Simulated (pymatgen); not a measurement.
# X-ray and neutron powder patterns of SrHI

SrHI in the tetragonal space group P4/nmm, with a = 4.371 Å and c = 8.450 Å. The two patterns below are simulations from the same structure, for Co Kα radiation (1.7903 Å) and neutrons of 2.41 Å (without magnetic scattering). The axis d doesn’t depend on the wavelength, so lines of the same planes stand at the same place.

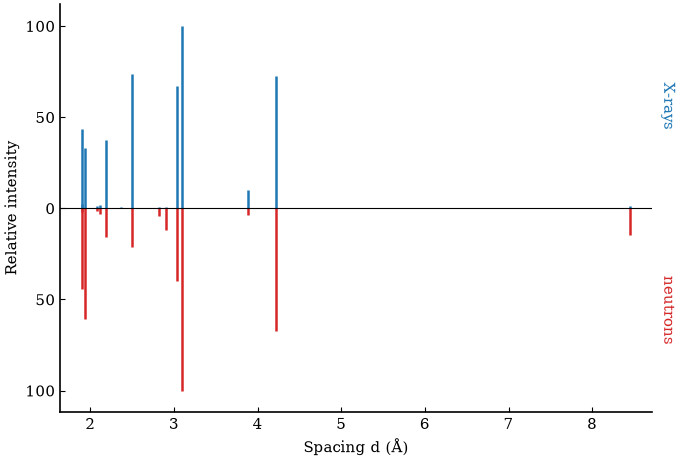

(110), at d = 3.091 Å, is the strongest line with both in the range shown. (202) goes from 33 % with X-rays to 61 % with neutrons. (112) goes from 74 % with X-rays to 21 % with neutrons. X-rays scatter from electrons, so I with 53 of them outweighs H with 1, and the atoms' scattering falls off towards small d. Neutrons scatter from nuclei, without such a fall-off, and with scattering lengths that have nothing to do with the number of electrons: 5.3 fm for I, 7.0 fm for Sr and −3.7 fm for H. The negative sign of H means a phase opposite to that of the other nuclei. The X-ray pattern was computed with the atoms at rest, the neutron pattern with B factors of 0.9 to 2.1 Å². Both patterns are scaled to their strongest line in the range shown; lines under about 1 % are missing.

Measured cost of the runs behind these results (pymatgen, SrHI), all on 1 thread of Arm Neoverse V2, shared host:

| run | wall time |
| --- | --- |
| X-ray powder pattern | 1.4 s |
| neutron powder pattern | 1.3 s |
